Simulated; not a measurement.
# HfNH (singlet): trial inputs and their diagnosis

2 inputs are run for HfNH (singlet) as typed; the log has to tell whether the result can be used and what must change.

Program: an electronic-structure code, Gaussian basis. Level of theory: the settings change from run to run. These are calculated values, not measurements.

22 further runs of the same task are left out: 6 for a known fault of the program, 6 that didn't finish, 10 set aside as unsound or not needed.

### 1 The geometry

The geometry is a PBE0/def2-TZVP stationary point (not a proven minimum). No spin-orbit coupling is included. Elements past krypton take def2 core potentials.

3 atoms, charge 0, spin multiplicity 1.

Atoms are counted from 1 here; the program's logs count them from 0.

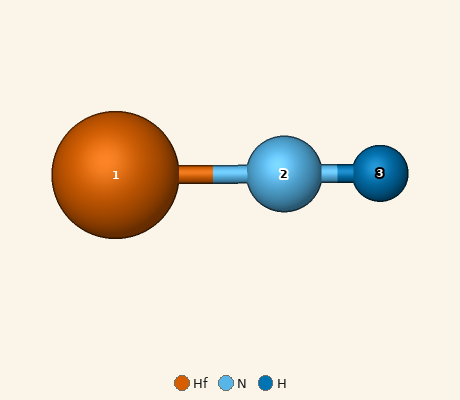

The structure; colours as in the key; atoms are numbered from 1 in the order of the file.

### 2 Input 1

Contents of in.yaml:

```yaml
crystal:
  periodic: [false, false, false]
  atoms:
    - {symbol: Hf, position_ang: [0.000000, 0.000000, 1.520826]}
    - {symbol: N, position_ang: [0.000000, 0.000000, -0.255871]}
    - {symbol: H, position_ang: [0.000000, 0.000000, -1.264955]}
basis:
  gaussian: {orbitals: def2-SVP, point_charges: [{charge: -0.50, position_ang: [4.913, -0.438, -0.039]}]}
correlation: {method: sc_nevpt2, electrons: outside_noble_gas, active_space: {window: {electrons: 2, orbitals: 2}, places: [1, 2]}}
scf: {lower_state_search: full}
```

Run with:

```bash
> dft run in.yaml --threads 1 --pin off --events-out ev --progress --plain --max-ram 2393MiB
```

Log:

```text
Error: invalid value for `correlation.active_space`: name one of window, places and ras
```

It took 0.03 s on 1 thread of Arm Neoverse V2, shared host.

What is wrong: The run was refused. The active space is defined twice. Cure: keep one definition.

### 3 Input 2

Contents of in.yaml:

```yaml
crystal:
  periodic: [false, false, false]
  atoms:
    - {symbol: Hf, position_ang: [0.000000, 0.000000, 1.520826]}
    - {symbol: N, position_ang: [0.000000, 0.000000, -0.255871]}
    - {symbol: H, position_ang: [0.000000, 0.000000, -1.264955]}
basis:
  gaussian: {orbitals: def2-SVP, point_charges: [{charge: -0.50, position_ang: [3.760, -0.180, -0.446]}]}
correlation: {method: sc_nevpt2, electrons: outside_noble_gas, active_space: {window: {electrons: 2, orbitals: 2}, states: [{multiplicity: 1, irrep: 12, weights: [1]}]}}
```

The command is unchanged.

Log:

```text
Functional definition: HF
  name "HF"
  cite "Fock, Z. Phys. 61, 126 (1930) doi:10.1007/BF01340294"
  parent pbe
  exchange = exact_x
  correlation = 0
the irreps are read with x along [-0.000, -0.000, 1.000], y along [0.999, -0.048, 0.000] and z along [0.048, 0.999, 0.000] of the geometry given
926 factors; integrals over basis functions are off by at most 1.7e-7 eV
mean field evaluation 1: about -2778.8207 eV, gradient 5.4e1 eV
mean field evaluation 2: about -2778.8264 eV, gradient 5.4e1 eV
mean field evaluation 4: about -2785.9808 eV, gradient 3.7e0 eV
mean field evaluation 8: about -2786.0494 eV, gradient 1.0e-3 eV
mean field -2786.04937001 eV, -102.3854258956 hartree, gradient 8.8e-6 eV, S^2 0.000000; 0 other end points of the search recorded, 0 dependent functions left out
reference -2786.04937001 eV, -102.3854258956 hartree; 10, 10 occupied and 41, 41 virtual orbitals, 926 factors
Error: the irrep 12 is not accepted for these orbitals, which take A', A'', or 1 to 2
```

It took 0.54 s on 1 thread of Arm Neoverse V2, shared host.

**Diagnosis.** The run stopped with an error. The symmetry label isn't in the molecule's group. To mend it, name an irrep that the log lists.

### 4 Summary

```csv
input,level,ended,cause,time
1,"NEVPT2(2,2)/def2-SVP",refused,the active space is defined twice,0.03 s
2,"NEVPT2(2,2)/def2-SVP",stopped by an error,the symmetry label isn't in the molecule's group,0.54 s
```

1 refused, 1 stopped by an error.
